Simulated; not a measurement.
**AlBH₅Sb: one molecule under many settings**

How do the results and run time of AlBH₅Sb respond when the settings are drawn wide?

Program: an electronic-structure code, Gaussian basis. Level of theory: the settings change from run to run. These are calculated values, not measurements.

### 1 The geometry

An earlier PBE0-D4 in a triple-zeta def2 set relaxation fixed the geometry. Sb takes a core potential in def2 sets; no spin-orbit term is included.

SMILES `[BH2][AlH][SbH2]`, 8 atoms, charge 0, spin multiplicity 1.

Atoms are counted from 1 here; the program's logs count them from 0.

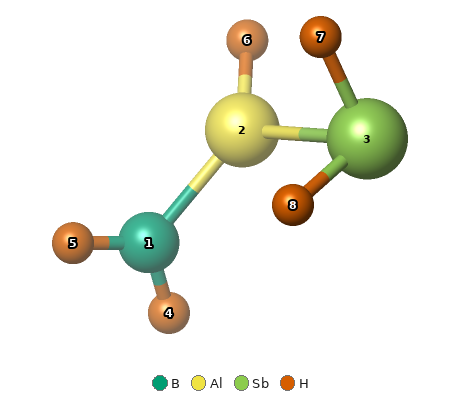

The geometry (boron teal, aluminium yellow, antimony green, hydrogen orange); atoms are numbered from 1 in the order of the file.

As a file:

```xyz
8

B    -1.08975    1.10486   -1.00443
Al    0.73998    0.54254   -0.13382
Sb    1.07051   -2.01250    0.53509
H    -1.31852    0.97064   -2.17487
H    -2.01091    1.51091   -0.35169
H     1.97724    1.51208    0.12230
H     1.33035   -1.49066    2.14341
H    -0.60680   -2.19497    0.80820
```

### 2 PBE-QIDH/ANO-RCC-VTZP

in.yaml

```yaml
crystal:
  periodic: [false, false, false]
  atoms:
    - {symbol: B, position_ang: [-1.089747, 1.104861, -1.004426]}
    - {symbol: Al, position_ang: [0.739980, 0.542541, -0.133817]}
    - {symbol: Sb, position_ang: [1.070509, -2.012502, 0.535087]}
    - {symbol: H, position_ang: [-1.318519, 0.970638, -2.174868]}
    - {symbol: H, position_ang: [-2.010905, 1.510912, -0.351685]}
    - {symbol: H, position_ang: [1.977238, 1.512080, 0.122296]}
    - {symbol: H, position_ang: [1.330347, -1.490660, 2.143414]}
    - {symbol: H, position_ang: [-0.606802, -2.194972, 0.808200]}
basis:
  gaussian: {orbitals: ANO-RCC-VTZP}
hamiltonian: {xc: {name: PBE-QIDH}}
output: {forces: true}
```

The run is started by

```sh
dft run in.yaml --threads 2 --pin off --events-out ev --progress --plain --max-ram 4352MiB
```

The program printed, shortened:

```text
Functional definition: PBE-QIDH
  name "PBE-QIDH"
  cite "Brémond, Sancho-García, Pérez-Jiménez & Adamo, J. Chem. Phys. 141, 031101 (2014) doi:10.1063/1.4890314"
  cite "Perdew, Burke & Ernzerhof, Phys. Rev. Lett. 77, 3865 (1996) doi:10.1103/PhysRevLett.77.3865"
[...]
1363 factors; integrals over basis functions are off by at most 1.4e-3 eV
[...]
mean field -183676.98523703 eV, -6750.0047067287 hartree, gradient 6.3e-6 eV, S^2 0.000000; 0 other end points of the search recorded, 0 dependent functions left out
24 core orbitals not correlated: weight in the atoms' cores, before any rotation towards them, 1.000 or more for the frozen orbitals, at most 0.000 for the correlated occupied ones
reference -183676.98525843 eV, -6750.0047075151 hartree; 13, 13 occupied and 165, 165 virtual orbitals, 1363 factors
second order -22.61946461 eV of doubles, -0.00000000 eV of singles
[...]
Total energy: -183684.52507997 eV, -6750.2817908459 hartree
Relativity: scalar
Atom 0 at    -1.089747     1.104861    -1.004426 Å, force    -0.212522     0.044605    -0.092871 eV/Å
Atom 1 at     0.739980     0.542541    -0.133817 Å, force     0.174777    -0.092582     0.087402 eV/Å
Atom 2 at     1.070509    -2.012502     0.535087 Å, force    -0.208295     0.186487     0.230793 eV/Å
Atom 3 at    -1.318519     0.970638    -2.174868 Å, force     0.035997     0.023995     0.146626 eV/Å
Atom 4 at    -2.010905     1.510912    -0.351685 Å, force     0.120201    -0.043748    -0.081317 eV/Å
Atom 5 at     1.977238     1.512080     0.122296 Å, force    -0.109058    -0.075558    -0.025258 eV/Å
Atom 6 at     1.330347    -1.490660     2.143414 Å, force    -0.032077    -0.074328    -0.222797 eV/Å
Atom 7 at    -0.606802    -2.194972     0.808200 Å, force     0.230977     0.031129    -0.042578 eV/Å
Dipole moment:    -0.034915     0.119882    -0.093297 e Å
```

It took 49 s on 2 threads of Arm Neoverse V1, shared host; peak memory 0.78 GiB.

Largest force 0.363 eV/Å, dipole 0.75 D.

### 3 BHLYP/STO-3G

This run has D4 dispersion.

in.yaml: that of step 2 with these lines changed.

```diff
@@ -12,4 +12,3 @@
 basis:
-  gaussian: {orbitals: ANO-RCC-VTZP}
-hamiltonian: {xc: {name: PBE-QIDH}}
-output: {forces: true}
+  gaussian: {orbitals: STO-3G}
+hamiltonian: {xc: {name: BHLYP}, dispersion: d4}
```

Launched as before.

The program printed:

```text
Functional definition: BHLYP
  name "BHLYP"
  cite "Becke, J. Chem. Phys. 98, 1372 (1993) doi:10.1063/1.464304"
  cite "Becke, Phys. Rev. A 38, 3098 (1988) doi:10.1103/PhysRevA.38.3098"
  cite "Lee, Yang & Parr, Phys. Rev. B 37, 785 (1988) doi:10.1103/PhysRevB.37.785"
  parameter a = 0.5
  exchange = (1 - a)*b88_x + a*exact_x
  correlation = lyp_c
497 factors; integrals over basis functions are off by at most 8.1e-5 eV
mean field evaluation 1: about -177433.7715 eV, gradient 1.6e1 eV
mean field evaluation 2: about -177434.7982 eV, gradient 7.2e0 eV
mean field evaluation 4: about -177435.0213 eV, gradient 9.3e-2 eV
mean field evaluation 8: about -177434.9786 eV, gradient 1.2e-3 eV
mean field -177434.97862491 eV, -6520.6151947172 hartree, gradient 7.8e-5 eV, S^2 0.000000; 0 other end points of the search recorded, 0 dependent functions left out
reference -177434.97876271 eV, -6520.6151997812 hartree; 37, 37 occupied and 9, 9 virtual orbitals, 497 factors
Total energy: -177435.21090758 eV, -6520.6237309479 hartree
```

Run time: 0.8 s. Hardware: 2 threads of Arm Neoverse V1, shared host.

### 4 RPBE/def2-SVP

Options: atoms shaken by 0.08 Å, a grid of angular degree 11, finite nuclei.

in.yaml

```yaml
crystal:
  periodic: [false, false, false]
  atoms:
    - {symbol: B, position_ang: [-1.129834, 1.109209, -0.922394]}
    - {symbol: Al, position_ang: [0.845987, 0.522293, -0.077924]}
    - {symbol: Sb, position_ang: [1.149166, -1.915309, 0.446146]}
    - {symbol: H, position_ang: [-1.267629, 0.900489, -2.196470]}
    - {symbol: H, position_ang: [-1.927385, 1.494828, -0.508340]}
    - {symbol: H, position_ang: [1.949179, 1.477004, 0.228626]}
    - {symbol: H, position_ang: [1.321339, -1.554202, 2.212428]}
    - {symbol: H, position_ang: [-0.661125, -2.173640, 0.926465]}
basis:
  gaussian: {orbitals: def2-SVP, final_grid: {core_spheres: 5, valence_spheres: 4, degree: 11}, nuclear_model: gaussian}
hamiltonian: {xc: {name: RPBE}}
```

The command is unchanged.

The program printed:

```text
Functional definition: RPBE
  name "RPBE"
  cite "Hammer, Hansen & Nørskov, Phys. Rev. B 59, 7413 (1999) doi:10.1103/PhysRevB.59.7413"
  cite "Perdew, Burke & Ernzerhof, Phys. Rev. Lett. 77, 3865 (1996) doi:10.1103/PhysRevLett.77.3865"
  parameter kappa = 0.804
  parameter beta = 0.06672455060314922
  exchange = rpbe_x(kappa = kappa, mu = beta*pi^2/3)
  correlation = pbe_c(beta = beta)
953 factors; their error is unknown
mean field evaluation 1: about -13883.7159 eV, gradient 3.0e1 eV
mean field evaluation 2: about -13877.7896 eV, gradient 4.4e1 eV
mean field evaluation 4: about -13887.6644 eV, gradient 4.3e0 eV
mean field evaluation 8: about -13887.7378 eV, gradient 6.1e-2 eV
mean field evaluation 16: about -13887.7099 eV, gradient 6.2e-5 eV
mean field -13887.70990338 eV, -510.3639255213 hartree, gradient 6.2e-5 eV, S^2 0.000000; 0 other end points of the search recorded, 0 dependent functions left out
reference -13887.70994064 eV, -510.3639268905 hartree; 23, 23 occupied and 60, 60 virtual orbitals, 953 factors
Total energy: -13887.70994064 eV, -510.3639268905 hartree
```

Wall time 0.55 s (2 threads of Arm Neoverse V1, shared host).

### 5 RPBE/x2c-TZVPPall

Set apart from the defaults: multiplicity 3, a grid of angular degree 11.

in.yaml

```yaml
crystal:
  periodic: [false, false, false]
  atoms:
    - {symbol: B, position_ang: [-1.089747, 1.104861, -1.004426]}
    - {symbol: Al, position_ang: [0.739980, 0.542541, -0.133817]}
    - {symbol: Sb, position_ang: [1.070509, -2.012502, 0.535087]}
    - {symbol: H, position_ang: [-1.318519, 0.970638, -2.174868]}
    - {symbol: H, position_ang: [-2.010905, 1.510912, -0.351685]}
    - {symbol: H, position_ang: [1.977238, 1.512080, 0.122296]}
    - {symbol: H, position_ang: [1.330347, -1.490660, 2.143414]}
    - {symbol: H, position_ang: [-0.606802, -2.194972, 0.808200]}
basis:
  gaussian: {orbitals: x2c-TZVPPall, final_grid: {core_spheres: 5, valence_spheres: 4, degree: 11}}
magnetization: {spin_polarized: true, initial_magnetization: 2}
hamiltonian: {xc: {name: RPBE}}
output: {forces: true}
```

Same command.

The program printed, shortened:

```text
Functional definition: RPBE
  name "RPBE"
  cite "Hammer, Hansen & Nørskov, Phys. Rev. B 59, 7413 (1999) doi:10.1103/PhysRevB.59.7413"
  cite "Perdew, Burke & Ernzerhof, Phys. Rev. Lett. 77, 3865 (1996) doi:10.1103/PhysRevLett.77.3865"
[...]
1215 factors; their error is unknown
[...]
mean field -183715.91944811 eV, -6751.4355125952 hartree, gradient 1.5e-5 eV, S^2 2.009533; 6 other end points of the search recorded, 0 dependent functions left out
[...]
reference -183715.91950219 eV, -6751.4355145825 hartree; 38, 36 occupied and 165, 167 virtual orbitals, 1215 factors
Total energy: -183715.91950219 eV, -6751.4355145825 hartree
Relativity: scalar
Atom 0 at    -1.089747     1.104861    -1.004426 Å, force    -1.174021     0.185814    -0.496303 eV/Å
Atom 1 at     0.739980     0.542541    -0.133817 Å, force    -0.099585     0.563378    -0.176287 eV/Å
Atom 2 at     1.070509    -2.012502     0.535087 Å, force     0.097102    -0.602313    -0.210485 eV/Å
Atom 3 at    -1.318519     0.970638    -2.174868 Å, force     0.786886    -0.395476    -0.340865 eV/Å
Atom 4 at    -2.010905     1.510912    -0.351685 Å, force     0.356095     0.130031     0.853846 eV/Å
Atom 5 at     1.977238     1.512080     0.122296 Å, force     0.142974     0.087357     0.094917 eV/Å
Atom 6 at     1.330347    -1.490660     2.143414 Å, force     0.012231     0.122298     0.214261 eV/Å
Atom 7 at    -0.606802    -2.194972     0.808200 Å, force    -0.121682    -0.091089     0.060917 eV/Å
Dipole moment:     0.459683    -0.493080     0.252099 e Å
```

Run time: 11 s. Hardware: 2 threads of Arm Neoverse V1, shared host; peak memory 0.34 GiB.

Largest force 1.288 eV/Å, dipole 3.46 D, ⟨S²⟩ 2.010.

### 6 BLYP/def2-mTZVPP

Set apart from the defaults: charge +1, multiplicity 2, atoms shaken by 0.15 Å, finite nuclei, a point charge of -1.00 e beside it.

in.yaml

```yaml
crystal:
  periodic: [false, false, false]
  atoms:
    - {symbol: B, position_ang: [-1.095807, 1.302788, -0.867309]}
    - {symbol: Al, position_ang: [0.477886, 0.479029, 0.259890]}
    - {symbol: Sb, position_ang: [1.104259, -2.085198, 0.737060]}
    - {symbol: H, position_ang: [-1.316151, 1.084895, -2.337804]}
    - {symbol: H, position_ang: [-1.896919, 1.659042, -0.384055]}
    - {symbol: H, position_ang: [1.904345, 1.211388, 0.337720]}
    - {symbol: H, position_ang: [1.297619, -1.215433, 2.044113]}
    - {symbol: H, position_ang: [-0.668112, -2.117922, 0.844139]}
basis:
  gaussian: {orbitals: def2-mTZVPP, nuclear_model: gaussian, point_charges: [{charge: -1.00, position_ang: [6.621, -0.287, -0.993]}]}
total_charge: 1
magnetization: {spin_polarized: true, initial_magnetization: 1}
hamiltonian: {xc: {name: BLYP}}
output: {forces: true}
```

Same command.

The program printed, shortened:

```text
Functional definition: BLYP
  name "BLYP"
  cite "Becke, Phys. Rev. A 38, 3098 (1988) doi:10.1103/PhysRevA.38.3098"
  cite "Lee, Yang & Parr, Phys. Rev. B 37, 785 (1988) doi:10.1103/PhysRevB.37.785"
[...]
1067 factors; their error is unknown
[...]
mean field -13881.08427435 eV, -510.1204381454 hartree, gradient 1.5e-5 eV, S^2 0.753569; 5 other end points of the search recorded, 0 dependent functions left out
[...]
reference -13881.08467664 eV, -510.1204529292 hartree; 23, 22 occupied and 79, 80 virtual orbitals, 1067 factors
Total energy: -13881.08467664 eV, -510.1204529292 hartree
Atom 0 at    -1.095807     1.302788    -0.867309 Å, force     4.195262    -3.997598    -6.627433 eV/Å
Atom 1 at     0.477886     0.479029     0.259890 Å, force     0.904548     1.445206    -0.962686 eV/Å
Atom 2 at     1.104259    -2.085198     0.737060 Å, force    -0.161093    -2.480290    -2.497795 eV/Å
Atom 3 at    -1.316151     1.084895    -2.337804 Å, force     0.924495     0.593241     3.255103 eV/Å
Atom 4 at    -1.896919     1.659042    -0.384055 Å, force    -5.960967     3.196930     3.580581 eV/Å
Atom 5 at     1.904345     1.211388     0.337720 Å, force    -0.013826    -0.276894     0.403240 eV/Å
Atom 6 at     1.297619    -1.215433     2.044113 Å, force     0.106183     1.504401     2.516335 eV/Å
Atom 7 at    -0.668112    -2.117922     0.844139 Å, force     0.336703     0.058582     0.243117 eV/Å
Dipole moment:    -0.081826     0.571531     0.003314 e Å
```

Run time: 4.2 s. Hardware: 2 threads of Arm Neoverse V1, shared host.

Largest force 8.804 eV/Å, ⟨S²⟩ 0.754.

(Part 1 of 2 ends here.)
